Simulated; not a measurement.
# Phonon dispersion of FeSb

FeSb in the hexagonal space group P6₃/mmc; a = 3.950 Å and c = 4.945 Å. The phonons were computed with PBEsol by linear response on a 3 × 3 × 2 mesh of wavevectors (a plane-wave cutoff of 420 eV and 9 × 9 × 6 k-points), at the computed lattice constants. The density of states beside it is slightly smoothed.

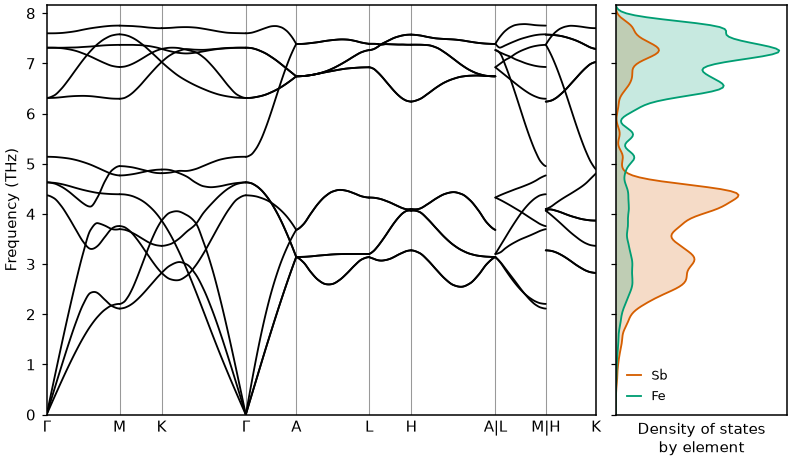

The primitive cell holds four atoms, which makes 12 branches: three acoustic ones and nine optical ones. In the lowest 30 % of the frequency range Sb has 73 % of the density of states, in the highest quarter Fe has 84 %. The density of states peaks near 7.25 THz; half of all modes lie below 4.83 THz. At 300 K the thermal energy kT corresponds to 6.25 THz; the harmonic heat capacity then reaches 94 % of the classical 3R per mole of atoms. The zero-point energy comes to 32 meV per atom.

The run is spin-polarised and ferromagnetic; other magnetic orders weren't compared here.

The run (DFPT phonons and electron-phonon coupling, PBEsol, spin-polarised, FeSb, 4 atoms, k-mesh 9×9×6, cutoff 420 eV, q-mesh 3×3×2, dense mesh 12×12×8) took 16 min on 4 threads of Arm Neoverse V2, shared host.
